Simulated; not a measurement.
# Counting the atoms in a cell of AgI

AgI (space group Fm3̄m, No. 225), with a = 5.882 Å. This is the relaxed structure, by LDA.

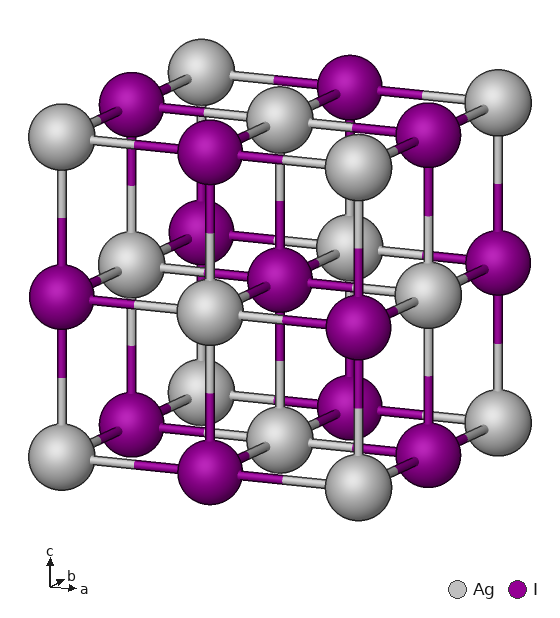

An atom on a face belongs half to this cell, one on an edge a quarter and one at a corner an eighth, since the neighbouring cells share it. That gives:

| element | place | drawn | share of each | atoms |
| --- | --- | --- | --- | --- |
| Ag | at a corner | 8 | 1/8 | 1 |
| Ag | on a face | 6 | 1/2 | 3 |
| I | on an edge | 12 | 1/4 | 3 |
| I | inside | 1 | 1 | 1 |

So the cell holds 4 Ag and 4 I, which is four formula units of AgI.

Its volume is 203.46 Å³ and the atoms in it weigh 939.09 u, so the density is 939.09 × 1.6605 / 203.46 = 7.66 g/cm³.

Whether AgI takes this structure at room conditions isn't tested here.

Cost of the run (cell relaxation, LDA, AgI, 2 atoms, k-mesh 10×10×10, cutoff 420 eV): 2.9 s of wall time on 4 threads of Arm Neoverse V2, shared host.
